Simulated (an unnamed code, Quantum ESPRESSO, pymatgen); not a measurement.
# Which functional reproduces the cell of SiO2 (Cristobalite)?, part 2 of 2

A determination of SiO2 (Cristobalite) (doi:10.1063/1.334545, 1985; from the Crystallography Open Database) has the symmetry P4_12_12 by its coordinates and, in the standard setting, a = 4.9709 Å, c = 6.9278 Å, at 296 K. Of 3 other database entries left by a screen for date, conditions and known doubts (one for each paper, copies merged, outliers from papers on other subjects dropped), 2 agree within 0.3 % on the edges; their volumes differ by 0.0 to +0.7 %. The database also has entries of this formula in P4_2/mnm, P3_221 and C2/c, which weren't examined. The calculations give a static lattice, without the thermal and zero-point expansion that the measured cell holds, so a cell somewhat smaller than measured can be the better one. How near does each level of theory come, and at what cost?

Plane-wave DFT relaxations.

So far, conv a (Å): step 2 (PBE, the base run) 5.08; step 3 (PBE (QE, GBRV)) 5.07.

## 4. PBE-D4

Level of this step: DFT, PBE-D4, plane waves, PAW files of the set soft_1, scalar-relativistic, no spin, cell and ions relaxed at zero pressure, no thermal or zero-point expansion; PAW set soft_1 (unnamed code).

Semilocal functionals miss long-range dispersion, so an attractive term is added, which should shrink the cell. D4 scales its coefficients with the atomic charges, which D3 doesn't.

The input, input.yaml:

```yaml
crystal:
  lattice:
    - [4.9709, 0.0, 0.0]
    - [0.0, 4.9709, 0.0]
    - [0.0, 0.0, 6.9278]
  atoms:
    - { symbol: Si, position: [0.3005, 0.3005, 0.0] }
    - { symbol: Si, position: [0.1995, 0.8005, 0.25] }
    - { symbol: Si, position: [0.6995, 0.6995, 0.5] }
    - { symbol: Si, position: [0.8005, 0.1995, 0.75] }
    - { symbol: O, position: [0.2392, 0.1037, 0.1786] }
    - { symbol: O, position: [0.3963, 0.7392, 0.4286] }
    - { symbol: O, position: [0.7608, 0.8963, 0.6786] }
    - { symbol: O, position: [0.6037, 0.2608, 0.9286] }
    - { symbol: O, position: [0.7392, 0.3963, 0.5714] }
    - { symbol: O, position: [0.8963, 0.7608, 0.3214] }
    - { symbol: O, position: [0.2608, 0.6037, 0.0714] }
    - { symbol: O, position: [0.1037, 0.2392, 0.8214] }
kpoints:
  mp_grid: { grid: [6, 6, 4] }
scf:
  occupations: { method: fermi_dirac, width: 0.05 }
hamiltonian:
  xc: pbe
  pseudopotentials: { kind: paw, paw: { folder: soft_1 } }
  dispersion: d4
relax:
  f_tol: 0.01
  max_steps: 60
  cell: { stress_tol: 0.02 }
output:
  forces: true
  stress: true
```

Launch:

```bash
> dft run input.yaml --threads 4 --pin off --max-ram 8192MiB --backend cpu --events-out ev --progress --plain --runs-dir out
```

Numbers of over 12 decimals in the logs are rounded to 6 here.

The program printed:

```text
[...]
Crystal: 12 atoms, lattice volume = 171.185 Å³
Basis set: ecut = 420 eV, 3363 PW (Γ), exchange–correlation on 72×72×96 points (8 copies of the dense FFT grid, shifted against one another)
Bands: 44, of which v1, the nominal top of the filled ones, is band 32 counted from 1 (31 counted from 0)
Symmetry: 8 space group operations
[...]
k-points: 30 of 144 (time reversal used)
[...]
- { symbol: O, position: [0.234288, 0.127103, 0.190829] }
    - { symbol: O, position: [0.372897, 0.734288, 0.440829] }
    - { symbol: O, position: [0.765712, 0.872897, 0.690829] }
    - { symbol: O, position: [0.627103, 0.265712, 0.940829] }
    - { symbol: O, position: [0.734288, 0.372897, 0.559171] }
    - { symbol: O, position: [0.872897, 0.765712, 0.309171] }
    - { symbol: O, position: [0.265712, 0.627103, 0.059171] }
    - { symbol: O, position: [0.127103, 0.234288, 0.809171] }
[key lines of the parts left out:]
SCF converged after 5 iterations
Free energy (F): -7098.183438 eV
Fermi energy:    4.573256 eV
P = ⅓ Tr σ = -0.0160 GPa (-0.160 kbar)
```

Run time: 25 s. Hardware: 4 threads of AMD EPYC 9B14 (Zen 4), shared host; peak memory 0.61 GiB; 95 s of CPU time.

Conventional cell: a = 4.9330 Å (-0.76 %), c = 6.7932 Å (-1.94 %); volume 13.776 Å³ an atom.

PBE-D4: volume error -3.4 %, against +7.1 % for PBE; the edges move by 4.30 % at most.

## 5. r2SCAN-D4

r2SCAN-D4 changes the functional and adds a dispersion term at once. The cutoff is 500 eV.

input.yaml, as its differences from that of step 4:

```diff
@@ -23,3 +23,3 @@
 hamiltonian:
-  xc: pbe
+  xc: r2scan
   pseudopotentials: { kind: paw, paw: { folder: soft_1 } }
```

The program printed:

```text
[...]
Crystal: 12 atoms, lattice volume = 171.185 Å³
Basis set: ecut = 500 eV, 4317 PW (Γ), exchange–correlation on 160×160×216 points (64 copies of the dense FFT grid, shifted against one another)
Bands: 44, of which v1, the nominal top of the filled ones, is band 32 counted from 1 (31 counted from 0)
Symmetry: 8 space group operations
[...]
- { symbol: O, position: [0.235326, 0.122697, 0.188034] }
    - { symbol: O, position: [0.377303, 0.735326, 0.438034] }
    - { symbol: O, position: [0.764674, 0.877303, 0.688034] }
    - { symbol: O, position: [0.622697, 0.264674, 0.938034] }
    - { symbol: O, position: [0.735326, 0.377303, 0.561966] }
    - { symbol: O, position: [0.877303, 0.764674, 0.311966] }
    - { symbol: O, position: [0.264674, 0.622697, 0.061966] }
    - { symbol: O, position: [0.122697, 0.235326, 0.811966] }
[key lines of the parts left out:]
SCF converged after 6 iterations
Free energy (F): -7121.084901 eV
Fermi energy:    4.546744 eV
P = ⅓ Tr σ = 0.0063 GPa (0.063 kbar)
```

The job ended after 38 s (4 threads; peak memory 0.92 GiB; 2.5 min of CPU time).

The PAW files were generated with PBE; the program regenerates their frozen core for this functional.

Conventional cell: a = 4.9178 Å (-1.07 %), c = 6.7889 Å (-2.01 %); volume 13.682 Å³ an atom.

r2SCAN-D4: volume error -4.1 %, against +7.1 % for PBE; the edges move by 4.36 % at most.

## 6. PBE, varied settings

The next run changes the settings shown in the input.

input.yaml, as its differences from that of step 5:

```diff
@@ -22,6 +22,6 @@
   occupations: { method: fermi_dirac, width: 0.05 }
+  max_iter: 60
 hamiltonian:
-  xc: r2scan
+  xc: pbe
   pseudopotentials: { kind: paw, paw: { folder: soft_1 } }
-  dispersion: d4
 relax:
@@ -33 +33,2 @@
   stress: true
+total_charge: -4
```

The program printed:

```text
[...]
Crystal: 12 atoms, lattice volume = 171.185 Å³
Basis set: ecut = 420 eV, 3363 PW (Γ), exchange–correlation on 72×72×96 points (8 copies of the dense FFT grid, shifted against one another)
Bands: 46, of which v1, the nominal top of the filled ones, is band 34 counted from 1 (33 counted from 0)
Symmetry: 8 space group operations
[...]
k-points: 30 of 144 (time reversal used)
[...]
SCF iter   1: F=—  HF=-7060.764397 eV  |F-HF|=—  |Δ(HF+E_count)|=         —  Δρ=5.47e-2  dr2=4.57e0  ethr=3.10e-3  ⟨swp⟩=7.8  Hψ=7255  notcnv=0  defer=14
[...]
SCF iter   9: F=-7061.243087 eV  HF=-7061.243087 eV  |F-HF|=1.64e-9  |Δ(HF+E_count)|=   3.62e-8  Δρ=2.26e-6  dr2=1.14e-8  ethr=1.47e-10  ⟨swp⟩=5.0  Hψ=5309  notcnv=0
SCF 1 converged in 9 iterations: F = -7061.243087 eV  dr2 = 1.14e-8
[...]
relax step   1: F+E_penalty+E_count = -7061.24308694 eV  Δ(F+E_penalty+E_count) = +0.000e0 eV  max|allowed force component| = 4.058e-1 eV/Å  Δτ_max = 0.0000 Å  P = +15.646 GPa  Ω = 171.185 Å³  (9 SCF iters, dr2 threshold 1.00e-7 eV, accepted)
[... from here on, the SCF cycles and remarks between the steps are left out, and one step in 5 is shown ...]
relax step   2: F+E_penalty+E_count = -7064.55460294 eV  Δ(F+E_penalty+E_count) = -3.312e0 eV  max|allowed force component| = 1.938e-1 eV/Å  Δτ_max = 0.0512 Å  P = +8.833 GPa  Ω = 182.565 Å³  energy of the carried Pulay correction = -2.069e-2 eV  (6 SCF iters, dr2 threshold 1.20e-6 eV, accepted)
relax step   5: F+E_penalty+E_count = -7069.89485495 eV  Δ(F+E_penalty+E_count) = -2.500e-1 eV  max|allowed force component| = 3.431e-1 eV/Å  Δτ_max = 0.0340 Å  P = -0.806 GPa  Ω = 207.887 Å³  energy of the carried Pulay correction = -6.228e-2 eV  (7 SCF iters, dr2 threshold 1.20e-6 eV, accepted)
relax step  10: F+E_penalty+E_count = -7063.42025958 eV  Δ(F+E_penalty+E_count) = +2.491e0 eV  max|allowed force component| = 3.750e-1 eV/Å  Δτ_max = 0.1182 Å  P = +1.573 GPa  Ω = 164.201 Å³  energy of the carried Pulay correction = +1.339e-2 eV  (6 SCF iters, dr2 threshold 1.20e-6 eV, accepted)
relax step  15: F+E_penalty+E_count = -7063.95374672 eV  Δ(F+E_penalty+E_count) = +5.821e-3 eV  max|allowed force component| = 1.585e-3 eV/Å  Δτ_max = 0.0017 Å  P = +0.032 GPa  Ω = 165.880 Å³  energy of the carried Pulay correction = +1.012e-2 eV  (5 SCF iters, dr2 threshold 7.10e-9 eV, accepted)
relax step  20: F+E_penalty+E_count = -7065.19190289 eV  Δ(F+E_penalty+E_count) = +5.412e-1 eV  max|allowed force component| = 2.608e-3 eV/Å  Δτ_max = 0.0204 Å  P = +0.028 GPa  Ω = 169.492 Å³  energy of the carried Pulay correction = -6.264e-3 eV  (4 SCF iters, dr2 threshold 1.20e-6 eV, accepted)
relax step  25: F+E_penalty+E_count = -7065.27542415 eV  Δ(F+E_penalty+E_count) = -1.446e-2 eV  max|allowed force component| = 3.386e-4 eV/Å  Δτ_max = 0.0013 Å  P = +0.003 GPa  Ω = 169.775 Å³  energy of the carried Pulay correction = -1.074e-4 eV  (5 SCF iters, dr2 threshold 1.65e-9 eV, accepted)
relax step  26: F+E_penalty+E_count = -7065.27559261 eV  Δ(F+E_penalty+E_count) = -1.685e-4 eV  max|allowed force component| = 3.376e-4 eV/Å  Δτ_max = 0.0000 Å  P = +0.003 GPa  Ω = 169.775 Å³  stress off target by 9.10e-3 GPa  SCF on the basis re-selected at this cell (its energy is not comparable with the rows above)  (6 SCF iters)
[...]
SCF converged after 6 iterations
Free energy (F): -7065.275593 eV
[...]
Internal energy: -7065.253452 eV  (E = F + TS)
E sigma→0 (E₀):  -7065.264522 eV
Entropy (-TS):   -0.022140 eV (-1.845 meV/atom)
Fermi energy:    6.733216 eV
[...]
--- Forces (eV/Å), atoms counted from 1 ---
  atom   1  Si     0.00020063     0.00020063     0.00000000
  atom   2  Si    -0.00020063     0.00020063    -0.00000000
  atom   3  Si    -0.00020063    -0.00020063     0.00000000
  atom   4  Si     0.00020063    -0.00020063    -0.00000000
  atom   5  O     -0.00016729    -0.00033758     0.00022978
  atom   6  O      0.00033758    -0.00016729     0.00022978
  atom   7  O      0.00016729     0.00033758     0.00022978
  atom   8  O     -0.00033758     0.00016729     0.00022978
  atom   9  O     -0.00016729     0.00033758    -0.00022978
  atom  10  O      0.00033758     0.00016729    -0.00022978
  atom  11  O      0.00016729    -0.00033758    -0.00022978
  atom  12  O     -0.00033758    -0.00016729    -0.00022978
  max |Σ_I F_I| component: 6.51e-17 eV/Å
--- Stress (GPa, compression-positive) ---
        0.000409       0.000000      -0.000000
        0.000000       0.000409       0.000000
       -0.000000       0.000000       0.009105
  P = ⅓ Tr σ = 0.0033 GPa (0.033 kbar)
--- Relaxed structure (22 steps of the walk, 21 accepted, 4 SCFs on fresh bases) ---
[...]
cell:  # Å, volume = 169.7755 Å³
    - [4.447810, 0, 0.0]
    - [0, 4.447810, 0]
    - [0.0, 0, 8.581881]
  atoms:
    - { symbol: Si, position: [0.222274, 0.222274, -1.893978613932362e-18] }
    - { symbol: Si, position: [0.277726, 0.722274, 0.250000] }
    - { symbol: Si, position: [0.777726, 0.777726, 0.500000] }
    - { symbol: Si, position: [0.722274, 0.277726, 0.750000] }
    - { symbol: O, position: [0.304967, 0.077494, 0.185871] }
    - { symbol: O, position: [0.422506, 0.804967, 0.435871] }
    - { symbol: O, position: [0.695033, 0.922506, 0.685871] }
    - { symbol: O, position: [0.577494, 0.195033, 0.935871] }
    - { symbol: O, position: [0.804967, 0.422506, 0.564129] }
    - { symbol: O, position: [0.922506, 0.695033, 0.314129] }
    - { symbol: O, position: [0.195033, 0.577494, 0.064129] }
    - { symbol: O, position: [0.077494, 0.304967, 0.814129] }
```

The job ended after 67 s (4 threads; peak memory 0.65 GiB; 4.3 min of CPU time).

The run finished. A setting was moved off its sound value on purpose, so it serves as a test and not as the result.

The fault put into the input: a charge that the system can't hold (total_charge = -4).

Cell at the end: a = 4.448 Å, c = 8.582 Å, against 5.083, 7.098 Å for PBE.

## 7. Side by side

| run | Δa (%) | Δc (%) | c/a | ΔV (%) | largest atom shift from the start (Å) | wall time |
| --- | --- | --- | --- | --- | --- | --- |
| PBE | +2.25 | +2.46 | 1.3965 | +7.1 | 0.059 | 36 s |
| PBE (QE, GBRV) | +1.97 | +2.04 | 1.3946 | +6.1 | 0.035 | – |
| PBE-D4 | -0.76 | -1.94 | 1.3771 | -3.4 | 0.144 | 25 s |
| r2SCAN-D4 | -1.07 | -2.01 | 1.3805 | -4.1 | 0.115 | 38 s |

The measured c/a is 1.3937. Shifts are changes of fractional coordinates times the final cell. The unnamed code times are on 4 threads of AMD EPYC 9B14 (Zen 4), shared host.

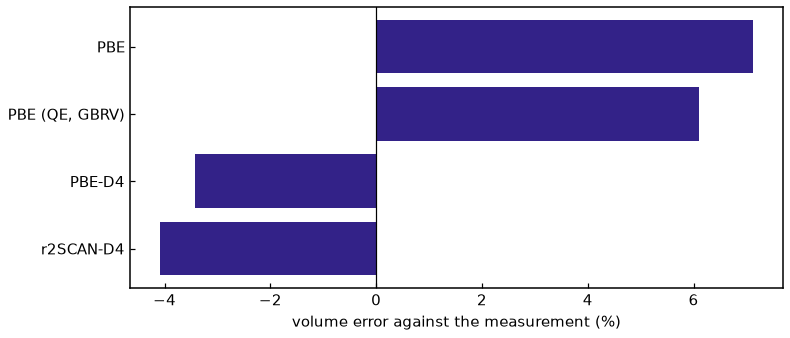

Volume error of each run; bars to the left are cells smaller than measured.

## 8. Results

* measured volume: 14.265 Å³ an atom
* range over the levels shown, base settings: -4.1 to +7.1 %
* a, PBE-D4: 4.9330 Å (measured 4.9709 Å)
* c, PBE-D4: 6.7932 Å (measured 6.9278 Å)

In words: Among the levels shown here at base settings, second runs of a level in another program or with other potentials apart, nearest the measured volume is PBE-D4 (-3.4 %) and furthest PBE (+7.1 %). Thermal and zero-point motion add to the measured volume, from a few tenths of a percent in stiff or open networks to a few percent in soft salts, soft metals and crystals of the lightest elements, and a static lattice lacks it, so the fair target lies somewhat below the measured value, by an amount that wasn't calculated. The other entries differ from the reference by up to 0.7 % in volume. The order among levels that lie close together is therefore not settled, and convergence was looked at for the base level at most. Dispersion changes the volume by -10.6 points in PBE-D4. PBE (QE, GBRV) lands -1.0 points from the PBE run in the unnamed code (single edges by up to 0.4 %); the session doesn't test why, and the cutoff of that run wasn't checked. The error isn't isotropic: the best volume hides -1.9 % on c and -0.8 % on a. No denser mesh or higher cutoff was run at the base level, so convergence in that isn't shown. Among the unnamed-code levels shown, wall times run from 25 s (PBE-D4) to 38 s (r2SCAN-D4); they depend on the number of relaxation steps and on a shared host as well as on the functional. The series held 1 more run that this account leaves out. Their results may lie outside the ranges given here.

[Logs are printed without paths, hosts, clocks, repeated set-up lines and the standing remarks that a program may print on its own settings, such as how far it seeks lower states.]

[Hosts, paths, dates, database ids (printed as entryN), source tags and the programs' standing remarks are cut or masked in the printed files.]

[Quantum ESPRESSO's closing line is left out.]

[This study's Quantum ESPRESSO runs used version 7.5.]
